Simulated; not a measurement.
In doubt: masses and optical values from hybrid runs of this build are listed as unsure (in some of the runs), which bears on the screening that GW takes from such a start.

Two G0W0 runs on LiGeN (P6_3mc).

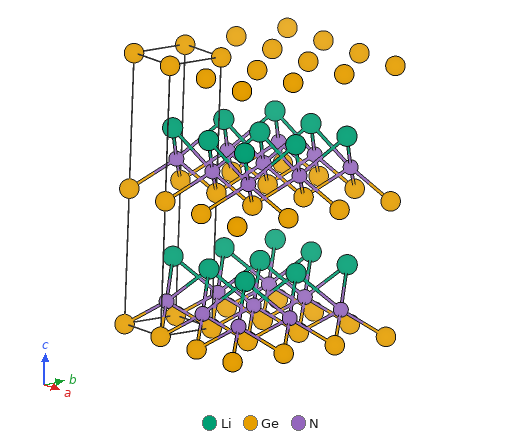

The structure (lithium teal, germanium orange, nitrogen purple). Bonds to atoms that aren't drawn are left out. 3×3×1 cells are drawn. Some periodic images of atoms are drawn too.

Symmetry: P6_3mc, No. 186, hexagonal system. The conventional cell has a = 3.012 Å, b = 3.012 Å, c = 9.419 Å, α = 90.00°, β = 90.00°, γ = 120.00°. Nearest to Li lie 3 N at 2.18 Å. Nearest to Ge lie 3 N at 2.00 Å. Nearest to N lie 3 Ge at 2.00 Å and 3 Li at 2.18 Å. Farther neighbours and most contacts between anions are not listed.

```
Li Ge N
1.0
     3.01241    0.00000    0.00000
    -1.50620    2.60882    0.00000
     0.00000    0.00000    9.41946
Li Ge N
2 2 2
Direct
  0.66667 0.33333 0.74339
  0.33333 0.66667 0.24339
  0.00000 0.00000 0.49802
  0.00000 0.00000 0.99802
  0.33333 0.66667 0.60322
  0.66667 0.33333 0.10322
```

The cell and positions are those that the Materials Project relaxed with its own functionals (PBE, PBE+U or r2SCAN), kept fixed.

The first (start PBEsol, 6×6×2 mesh, 168 empty bands, screening to 100 eV, PAW set soft_1 files; 1 × NVIDIA H100 80GB HBM3 (shared by 6 runs) with 2 threads of AMD EPYC 7R13 (Zen 3), shared host) gave, on its mesh: starting gap 1.42 eV, G0W0 gap 2.09 eV, RPA ε∞ (mean) 7.84, 26 s.

Question: The second changes start from PBEsol to Hartree-Fock. What does it give?

It gave: starting gap 7.74 eV, G0W0 gap 4.01 eV, RPA ε∞ (mean) 2.92, 57 s. The G0W0 gap moves by +1.92 eV, +6.31 eV from the start and −4.39 eV from the correction.

Limits: not at the basis limit; no spin-orbit coupling.

[Paths, hosts, dates, memory and timing lines, banners, echoed tables and standing remarks are left out of the program output.]

[Logs are printed without paths, hosts, clocks, repeated set-up lines and the standing remarks that a program may print on its own settings, such as how far it seeks lower states.]

[Runs of the session that timed out or met a known fault of the program may be left out.]

[Cells called generated may have been cut or substituted from an entry of the Crystallography Open Database or the Materials Project.]

[Hosts, paths, dates, database ids (printed as entryN), source tags and the programs' standing remarks are cut or masked in the printed files.]
